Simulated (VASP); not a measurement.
# Counting the atoms in a cell of MnCuAs

MnCuAs, tetragonal, space group P4/nmm (No. 129), a = 3.577 Å and c = 6.324 Å. Cell and atoms were relaxed with PBEsol in VASP.

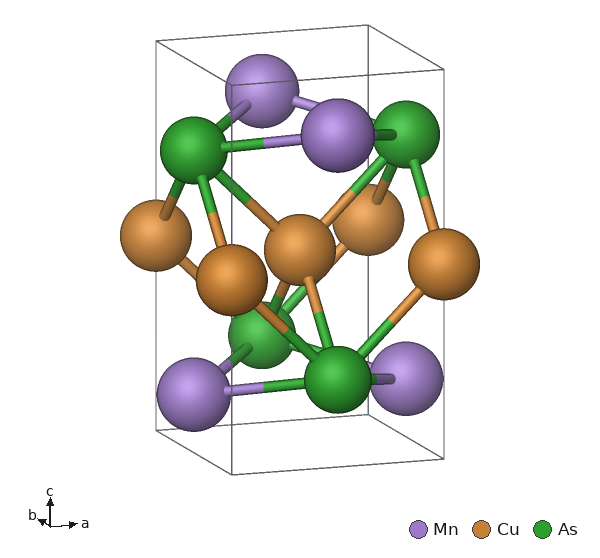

An atom on a face belongs half to this cell, one on an edge a quarter and one at a corner an eighth, since the neighbouring cells share it. That gives:

| element | place | drawn | share of each | atoms |
| --- | --- | --- | --- | --- |
| Mn | on a face | 4 | 1/2 | 2 |
| Cu | on an edge | 4 | 1/4 | 1 |
| Cu | inside | 1 | 1 | 1 |
| As | on a face | 4 | 1/2 | 2 |

So the cell holds 2 Mn, 2 Cu and 2 As, which is two formula units of MnCuAs.

Its volume is 80.90 Å³ and the atoms in it weigh 386.81 u, so the density is 386.81 × 1.6605 / 80.90 = 7.94 g/cm³.

Measured cost: 3.7 min on 8 MPI ranks of Intel Xeon 6975P-C (Granite Rapids), shared host (VASP, cell relaxation, PBEsol, spin-polarised, MnCuAs, 6 atoms, k-mesh 12×12×8, cutoff 450 eV).
